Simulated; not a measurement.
# CaO (Fm-3m): Cs_Ca, q = +1, part 2 of 2

How does the lattice of CaO (Fm-3m) respond to Cs_Ca at charge +1, and which states lie at the filling edge? The model is a cell of 54 host atoms with 1 Ca taken out and 1 Cs put in.

Plane-wave PAW DFT, r2SCAN; relaxation and single points of a defect supercell at fixed charge in a uniform background.

So far: The starting structure; Relaxing the atoms, r2SCAN.

### Step 2. Relaxing the atoms, r2SCAN (continued)

Level of this step: plane-wave PAW DFT, r2SCAN; relaxation of all atoms of a defect supercell at fixed charge in a uniform background; PAW set soft_1.

Step by step:

| step | energy less that of the first step (eV) | largest force component (eV/Å) |
| --- | --- | --- |
| 1 | 0.0000 | 2.2853 |
| 2 | -1.5847 | 0.5305 |
| 3 | -1.7606 | 0.1049 |
| 4 | -1.7434 | 0.1596 |
| 5 | -1.7683 | 0.0414 |
| 6 | -1.7692 | 0.0075 |

Relaxation step 4 was tried and not accepted.

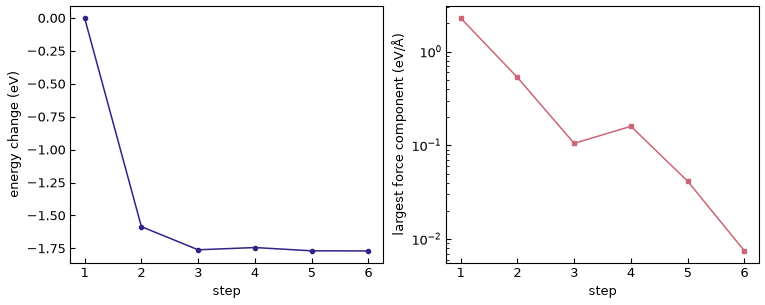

Energy and largest force along the relaxation.

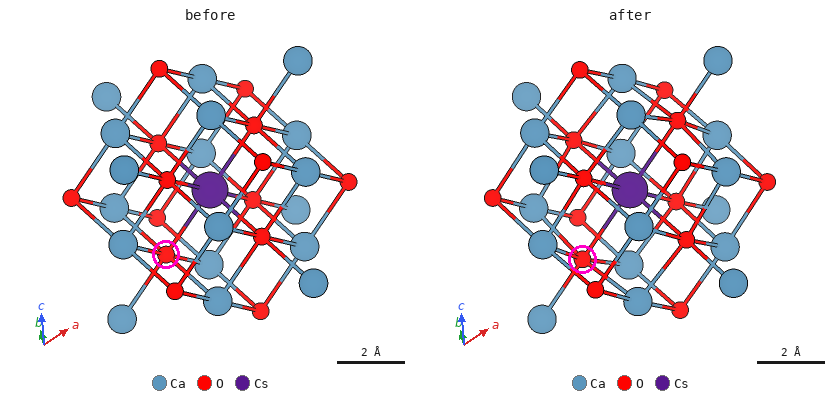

Before and after: the atoms that start within 5 Å of the centre. O32, which moves most, is ringed if it is among them.

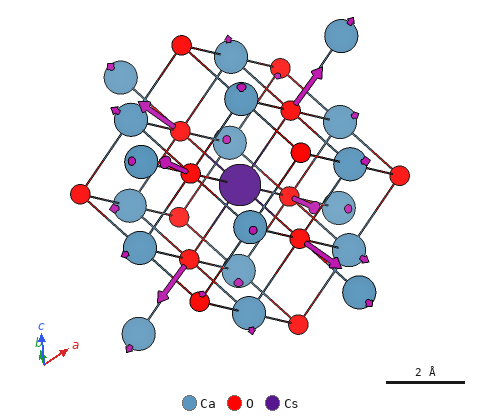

Displacements in the relaxation from the typed sites near the centre, exaggerated, the mean shift taken out; the longest in the cell stands for 0.21 Å.

The atoms that moved most (Å, from the sites as typed, ahead of the random displacement, the mean shift of all atoms taken out):

| atom | dx | dy | dz | length |
| --- | --- | --- | --- | --- |
| O32 | 0.018 | -0.207 | 0.018 | 0.209 |
| O46 | -0.018 | 0.207 | -0.017 | 0.208 |
| O28 | 0.018 | 0.017 | -0.207 | 0.208 |
| O34 | 0.207 | -0.018 | -0.017 | 0.208 |
| O50 | -0.017 | -0.017 | 0.206 | 0.208 |
| O44 | -0.206 | 0.018 | 0.017 | 0.207 |
| Ca21 | 0.032 | -0.032 | 0.000 | 0.045 |
| Ca47 | -0.001 | 0.032 | -0.032 | 0.045 |

The largest force component ends at 0.0075 eV/Å, within the tolerance of 0.02 eV/Å. The energy fell by 1.77 eV, counted from the randomly displaced start.

Neighbours of Cs51 at the end:

| atom | distance (Å) |
| --- | --- |
| O28 | 2.604 |
| O34 | 2.604 |
| O44 | 2.604 |
| O50 | 2.605 |
| O32 | 2.605 |
| O46 | 2.605 |
| Ca33 | 3.425 |
| Ca53 | 3.425 |
| Ca45 | 3.426 |
| Ca39 | 3.426 |
| Ca49 | 3.426 |
| Ca15 | 3.426 |
| Ca35 | 3.435 |
| Ca37 | 3.435 |
| Ca47 | 3.435 |
| Ca13 | 3.436 |

### Step 3. Levels and charges at this geometry

The relaxed structure is kept and the sampling changed to a 2×2×2 shifted mesh. This run also reports how far each state near the gap is spread.

The sampling is now a 2×2×2 shifted mesh.

File qp1.point/input.yaml:

```yaml
crystal:
  checkpoint: "../qp1.relax_smeared.run"
  host: checkpoint
total_charge: 1
basis:
  ecutwfc: 500
  xc_grid: 2
hamiltonian:
  xc: r2scan
  pseudopotentials: { kind: paw, paw: { folder: soft_1 } }
kpoints:
  mp_grid: { grid: [2, 2, 2], shift: [0.5, 0.5, 0.5] }
scf:
  occupations: { method: fermi_dirac, width: 0.01 }
  max_iter: 100
output:
  forces: true
  eigenvalues: true
  charged_corrections:
    epsilon: 3.85
    static_epsilon: 16.67
    defect_position: [0.666667, 0.666667, 0.333333]
  eigenstates: { localisation: true }
  populations: true
  band_densities: [{ bands: [v1, v1] }, { bands: [c1, c1] }]
  write_density: true
  write_potential: true
  volumetric_format: npy
checkpoint:
  read: "../qp1.relax_smeared.run"
  write: "../qp1.point.run"
  compress: false
  write_wavefunctions: false
  write_every: 100000
```

Started as:

```console
$ dft run input.yaml --threads 4 --pin off --max-ram 15073MiB --backend cpu --events-out ev --progress --plain --runs-dir out
```

Numbers of over 12 decimals in the logs are rounded to 6 here.

The program printed:

```text
[...]
crystal.checkpoint: the structure is that of <dir>, a `relax` run, at its step 6: its result, under r2scan at a charge of 1 e; 54 atoms read, 0 with a starting moment; crystal.structure_sha256 for this input is
[...]
Crystal: 54 atoms, lattice volume = 744.345 Å³
Basis set: ecut = 500 eV, 18883 PW (Γ), exchange–correlation on 150×150×150 points (8 copies of the dense FFT grid, shifted against one another)
Bands: 269, of which v1, the nominal top of the filled ones, is band 215 counted from 1 (214 counted from 0)
Symmetry: 1 space group operations
[...]
k-points: 4 of 8 (time reversal used)
[...]
Stability of the state it starts from, as read at its close in the unpolarized treatment: not read negative (Ritz values of 1 − χ₀K, real part plus size of imaginary part, from 1.0 to 1.0, by its mixing steps under no symmetry)
[...]
SCF iter  17: F=-68504.670945 eV  HF=-68504.670945 eV  |F-HF|=4.33e-8  |Δ(HF+E_count)|=   4.22e-9  Δρ=2.38e-6  dr2=5.23e-8  dr2_τ=3.15e-9  ethr=2.33e-11  ⟨swp⟩=20.8  Hψ=8526  notcnv=0
SCF 1 converged in 17 iterations: F = -68504.670945 eV  dr2 = 5.23e-8
[...]
SCF converged after 17 iterations
Free energy (F): -68504.670945 eV
[...]
Internal energy: -68504.641937 eV  (E = F + TS)
E sigma→0 (E₀):  -68504.656441 eV
Entropy (-TS):   -0.029008 eV (-0.537 meV/atom)
Fermi energy:    7.551988 eV
[...]
--- Forces (eV/Å), atoms counted from 1 ---
  atom   1  Ca     0.00317394     0.00226683     0.01973672
  atom   2  O      0.01042765     0.01271066     0.00198588
  [... 25 atoms left out ...]
  atom  28  O     -0.02803169    -0.02641017     0.04032146
  [... 3 atoms left out ...]
  atom  32  O     -0.02958982     0.04201456    -0.02901399
  atom  33  Ca    -0.00563731    -0.02297139    -0.02666386
  atom  34  O     -0.04052784     0.02749177     0.02616968
  [... 4 atoms left out ...]
  atom  39  Ca     0.02353053     0.00417091     0.02574289
  [... 4 atoms left out ...]
  atom  44  O      0.03713634    -0.02943366    -0.02575932
  [... 1 atom left out ...]
  atom  46  O      0.02765106    -0.04064014     0.02693781
  [... 3 atoms left out ...]
  atom  50  O      0.02462171     0.02786811    -0.04066658
  atom  51  Cs     0.00020439     0.00026498     0.00059542
  [... 1 atom left out ...]
  atom  53  Ca     0.02508486     0.02461371     0.00500055
  [... 1 atom left out ...]
  max |Σ_I F_I| component: 4.72e-2 eV/Å
--- Charged-cell corrections in eV (Makov–Payne, q = +1.000 e, ε = 3.850 of the electrons, 16.670 with the ions) ---
[...]
E_corr1          = +0.595995  (monopole, q²α_M/2εL)
  F Makov-Payne    = n/a  (the rows are of the electrons' constant alone; dft place-levels tells what screens the charge)
[...]
--- Band table (eV) ---
[...]
[... further k-points left out ...]
--- Löwdin populations: 54 sites ---
  site symbol       q [e]
     0     Ca      8.3250
     1      O      7.3518
  [... 25 atoms left out ...]
    27      O      7.2384
  [... 3 atoms left out ...]
    31      O      7.2388
    32     Ca      8.3310
    33      O      7.2385
  [... 4 atoms left out ...]
    38     Ca      8.3310
  [... 4 atoms left out ...]
    43      O      7.2386
  [... 1 atom left out ...]
    45      O      7.2389
  [... 3 atoms left out ...]
    49      O      7.2386
    50     Cs      7.8742
  [... 1 atom left out ...]
    52     Ca      8.3310
  [... 1 atom left out ...]
  spilling = 0.017784 (of n_electrons = 430.000000)
--- Band densities, each state counted as filled ---
  window                                       electrons  max residual (eV)  cut levels
  bands: [v1, v1]                               2.000000             1.8e-9           1
  bands: [c1, c1]                               2.000000             8.4e-9           1
```

Elapsed: 1.9 min, on 4 threads of Arm Neoverse V2, shared host; peak memory 4.8 GiB; 7.1 min of CPU time.

Under r2SCAN at a 2×2×2 shifted mesh the largest force component on this structure is 0.04 eV/Å.

States next to the filling edge at the first k-point, on the run's own zero (eigenstates.tsv). The participation number counts the atoms that a state is spread over, of 54; bands count from 0.

| spin | band | energy (eV) | occupation | participation | largest share on | share |
| --- | --- | --- | --- | --- | --- | --- |
| both | 210 | 7.366 | 2.00 | 25.9 | O8 | 0.06 |
| both | 211 | 7.485 | 2.00 | 10.0 | O32 | 0.12 |
| both | 212 | 7.490 | 2.00 | 27.1 | O40 | 0.05 |
| both | 213 | 7.490 | 2.00 | 27.2 | O54 | 0.05 |
| both | 214 | 7.551 | 1.03 | 10.1 | O28 | 0.18 |
| both | 215 | 7.552 | 1.01 | 10.2 | O32 | 0.18 |
| both | 216 | 12.245 | 0.00 | 44.6 | Cs51 | 0.04 |
| both | 217 | 12.343 | 0.00 | 45.2 | Cs51 | 0.04 |
| both | 218 | 12.344 | 0.00 | 45.3 | Cs51 | 0.04 |
| both | 219 | 12.781 | 0.00 | 44.3 | Cs51 | 0.03 |
| both | 220 | 12.781 | 0.00 | 44.3 | Cs51 | 0.03 |

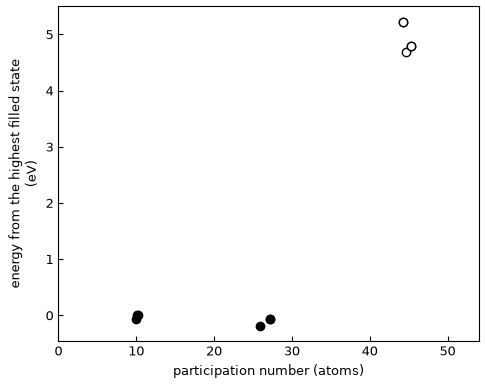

States next to the filling edge at the first k-point: energy against spread. Filled marks are occupied, open marks empty.

Valence electrons by atom (Löwdin), nearest atoms first, with the excess over far atoms of the same element, which can also hold differences between inequivalent host sites (the log counts sites from 0):

| atom | distance from the centre (Å) | electrons | excess |
| --- | --- | --- | --- |
| Cs51 | 0.01 | 7.874 | - |
| O34 | 2.60 | 7.238 | -0.112 |
| O28 | 2.60 | 7.238 | -0.112 |
| O46 | 2.60 | 7.239 | -0.112 |
| O32 | 2.61 | 7.239 | -0.112 |
| O50 | 2.61 | 7.239 | -0.112 |
| O44 | 2.61 | 7.239 | -0.112 |
| Ca53 | 3.42 | 8.331 | 0.001 |

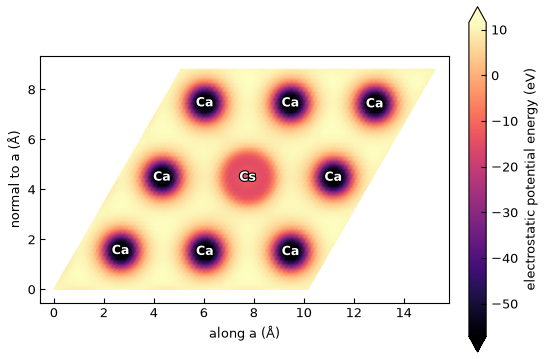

Electrostatic potential energy in the ac plane at fractional y = 0.667, through the centre, with atoms of Ca and Cs within 0.45 Å of it. With pseudopotentials it is smooth inside the atoms' cores, unlike the true potential.

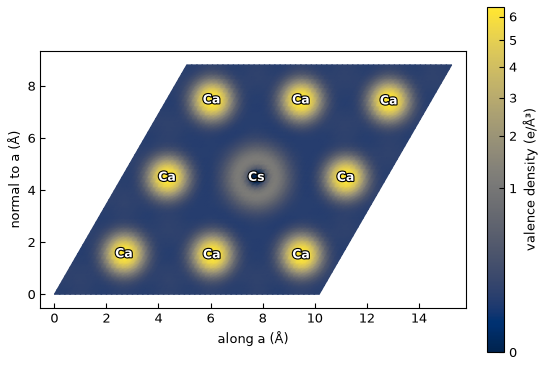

Valence density in the ac plane at fractional y = 0.667, through the centre, with atoms of Ca and Cs within 0.45 Å of it. It is the smooth field of the valence electrons, not physical close to the nuclei. The colour scale is stretched toward low values.

From the caveats of place-levels on the r2SCAN run of this state at a 2×2×2 shifted mesh, each cut to its opening words:

- charge +1: it parts from the run at its places by a charge that spreads by about 2 Å along one vector (1.4 Å or more is wide), by the spins about the atoms, where the [...]
- charge +1: its alignment with the host at atomic sites is doubtful: the cell is too small to show whether the defect's potential has decayed: take a larger one

### Step 4. Outcome

- charge: +1
- total moment: none, the run has no spin polarisation
- energy over the lowest state of this charge, uncorrected: 0.43 eV
- energy gained in the first finished relaxation of this state as set up: 1.77 eV, from the randomly displaced start
- largest displacement from the ideal sites: 0.21 Å
- neighbours of Cs51: O 2.60, O 2.60, O 2.60, O 2.60, O 2.60, O 2.60 Å
- correction by place-levels, image charge and alignment (r2SCAN): 0.30 eV
- move of Cs51 off its site: 0.00 Å
- states at the filling edge: filled in part

What this shows: At charge +1 the cell relaxes by 1.77 eV from its start (a figure that depends in part on that start) in its first finished relaxation; after the last one (r2SCAN) atoms stand up to 0.21 Å from the ideal sites. place-levels (r2SCAN) holds charge +1 at 2 μB (lowest) and 0 μB (0.40 eV over the lowest), and puts (+1/0) at 0.23 eV above the valence top, with a gap of 4.20 eV. Another run of this charge, with another spin or start, lies 0.43 eV lower under r2SCAN at a 2×2×2 shifted mesh, so this is not the ground state. The energy fell by 1.769 eV from the randomly displaced start; against the sites as typed, O32 ends farthest off, by 0.21 Å, once the mean shift is taken out. Under r2SCAN at a 2×2×2 shifted mesh, some levels at the filling edge are filled in part, under a smearing of 0.01 eV. Fixed occupations did not converge here, and a width of 0.01 eV did. What this leaves open: r2SCAN makes the gap too small and tends to spread out bound carriers; spin–orbit coupling, which can matter with heavy atoms, is left out.

[Logs are printed without paths, hosts, clocks, repeated set-up lines and the standing remarks that a program may print on its own settings, such as how far it seeks lower states.]

[Hosts, paths, dates, database ids (printed as entryN), source tags and the programs' standing remarks are cut or masked in the printed files.]

[A defect's name tells the site on which it was built; relaxed atoms can leave that site.]

[For some hosts the program warned that the k-mesh of the response run may be too coarse for force constants and the static dielectric constant; such warnings are not shown here.]
